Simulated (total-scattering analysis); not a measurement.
# Liquid (Li₀.₅₃,K₀.₄₇)Cl: structure factor

Liquid (Li₀.₅₃,K₀.₄₇)Cl at 1600 K, in a periodic box of 600 atoms; classical molecular dynamics, Lennard-Jones and Coulomb ion parameters for SPC/E (Joung and Cheatham, J. Phys. Chem. B 112, 9020 (2008)), full charges. The density is 1.06 g/cm³. All curves are averages over 8.4 ps. How it was made: 600 atoms placed at random at 1.48 g/cm³, melted at 1800 K for 8 ps, cooled at 100 K/ps. Whether it lies above its melting point isn't tested.

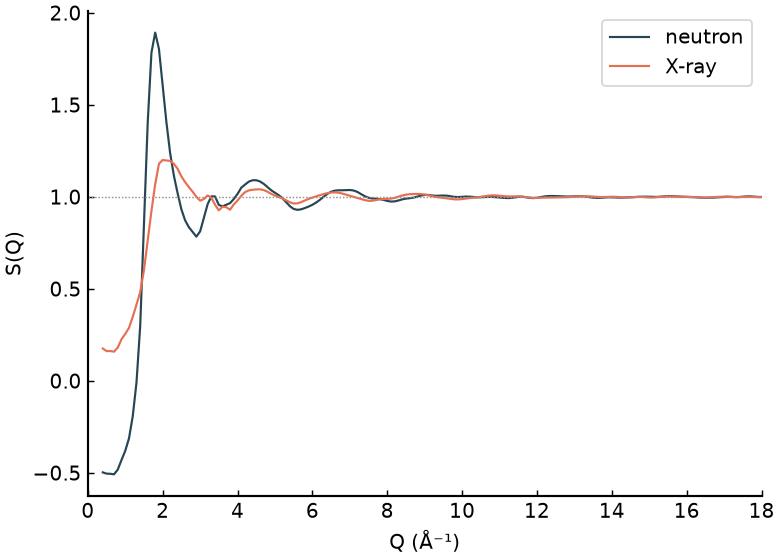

The X-ray curve is highest at Q = 2.02 Å⁻¹ (S ≈ 1.2), the neutron curve at 1.80 Å⁻¹ (S ≈ 1.9). The two differ because they weigh the pairs of atoms differently: Li–Cl counts for 7 % with X-rays (at Q = 0, by the numbers of electrons) and −19 % with neutrons, Cl–Cl for 38 % and 87 %. Li scatters neutrons with a negative length, so its pairs with other elements enter the neutron curve upside down. A peak at 2.02 Å⁻¹, the first clear one of the X-ray curve, means a repeat length of 2π/2.02 = 3.11 Å.

| pair | share for X-rays at Q = 0 (%) | share for neutrons (%) |
| --- | --- | --- |
| Cl–Cl | 38.3 | 87.1 |
| K–Cl | 40.0 | 31.2 |
| Li–Cl | 7.2 | −18.7 |
| K–K | 10.4 | 2.8 |
| K–Li | 3.8 | −3.3 |
| Li–Li | 0.3 | 1.0 |

Unless a measurement is named, the values are calculated.

Run time: 55 s on 1 thread of Intel Xeon Platinum 8488C (Sapphire Rapids), shared host (LAMMPS, dynamics of 29147 steps in all, K7Li8Cl15, 600 atoms).
